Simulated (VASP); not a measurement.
# ZnS (Wurtzite-2H): gap on the k-mesh against volume scale, fitted and tested on a withheld row

The database entry behind the starting cell has ideal inner coordinates that were not refined, so it need not match the best structure at ambient conditions.

System: ZnS (Wurtzite-2H), 2 Zn and 2 S in the cell, space group P6_3mc. From the study “ZnS (Wurtzite-2H): structure and properties in VASP”.

Method: LDA; plane waves and PAW (Zn, S) (VASP 6.6.1). Settings shared by all rows: PAW datasets (Zn, S), PAW release LDA 64, 6×6×3 k-mesh, ENCUT 400 eV, ISMEAR 0, SIGMA 0.05 eV. Semilocal functionals usually underestimate gaps. No search among competing phases was made, and a listed structure need not be the one stable at ambient conditions. All values are for a static lattice at zero temperature.

Computed values, one withheld:

```tsv
volume scale	gap on the k-mesh (eV)
0.94	2.5192
0.96	2.4171
0.98	2.3180
1	2.2220
1.02	2.1287
1.04	?
1.06	1.9507
```

Fit the rows given and predict the gap on the k-mesh at volume scale = 1.04.

**Law.** While the same band edges bound the gap, it moves smoothly with the deformation; a parabola in u = ln(V/1) holds the slope and its change. In symbols, E_g = c0 + c1 u + c2 u², with gap on the k-mesh in eV.

**Fit.** Least squares on 6 rows gives c0 = 2.22196, c1 = -4.72809 and c2 = 1.23911.

```tsv
volume scale	u	computed	fit	computed − fit
0.94	-0.061875	2.5192	2.51926	-0.00006
0.96	-0.040822	2.4171	2.41703	0.00007
0.98	-0.020203	2.3180	2.31799	0.00001
1	0	2.2220	2.22196	0.00004
1.02	0.019803	2.1287	2.12882	-0.00012
1.06	0.058269	1.9507	1.95067	0.00003
```

The slope at u = 0 is -4.73 eV per unit of ln V, the volume deformation potential of the gap.

**Prediction.** At volume scale = 1.04, u = 0.039221, so the law predicts 2.03843 eV. The computed value is 2.0383 eV, 0.00013 below the prediction (under 0.1 % of it). The row lies between fitted rows, so this is an interpolation. The miss is 2 times the rms residual of the fit, 0.00006.

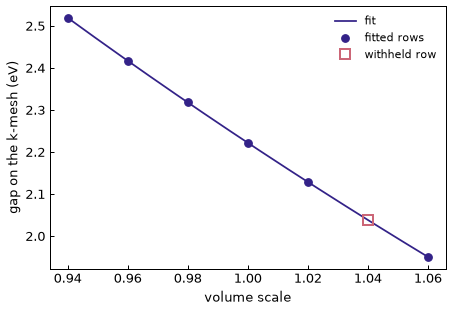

The rows, the fitted law and the withheld row.

Wall times in the study that this comes from, which may hold more runs than are used here (VASP, SCF, LDA, ZnS, 4 atoms, k-mesh 6×6×3, cutoff 400 eV): 7 runs, 2.4 to 4.2 s each, on 4 MPI ranks of Intel Xeon 6975P-C (Granite Rapids), shared host.

[Lines on the potential files, build, host, timing and source positions are cut from VASP's logs without a mark.]

[Logs are printed without paths, hosts, clocks, repeated set-up lines and the standing remarks that a program may print on its own settings, such as how far it seeks lower states.]

[Hosts, paths, dates, database ids (printed as entryN), source tags and the programs' standing remarks are cut or masked in the printed files.]

[A measured line is paired with the nearest computed mode of its activity, which favours agreement.]

[In band tables of VASP the shares of atoms and orbitals are scaled to a sum of 1 inside the atoms' spheres.]
